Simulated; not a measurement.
# How the lattice of Ca takes up heat

Calcium (Ca) in the cubic space group Fm3̄m; a = 5.455 Å. The phonons behind the curve were computed with PBEsol by linear response on a 4 × 4 × 4 mesh of wavevectors (a plane-wave cutoff of 420 eV and 16 × 16 × 16 k-points), at the computed lattice constants.

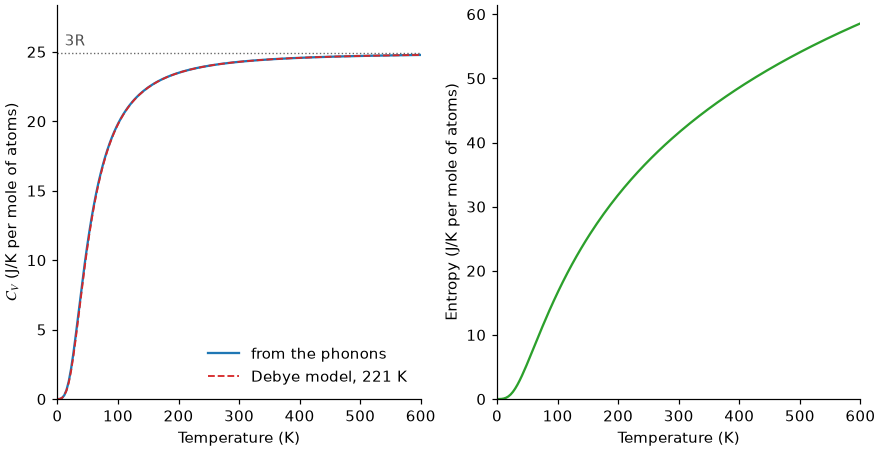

At 300 K the heat capacity is 24.3 J/K per mole of atoms, 97 % of the classical 3R = 24.9. Half of 3R is reached at 54 K and 90 % at 150 K. The highest phonon frequency is 171 cm⁻¹, which corresponds to 246 K: far below that temperature the stiffest modes are hardly excited. The dashed line is a Debye model with 221 K, taken from the second moment of the spectrum. It departs most near 34 K, where it is 0.3 J/K lower than the sum over the computed modes. The vibrational entropy at 300 K is 41.5 J/K per mole of atoms. The calculation is harmonic and at constant volume, so a measured heat capacity at constant pressure lies somewhat higher at high temperature.

The run (DFPT phonons, PBEsol, Ca, 1 atom, k-mesh 16×16×16, cutoff 420 eV, q-mesh 4×4×4) took 1.8 min on 4 threads of Arm Neoverse V2, shared host.
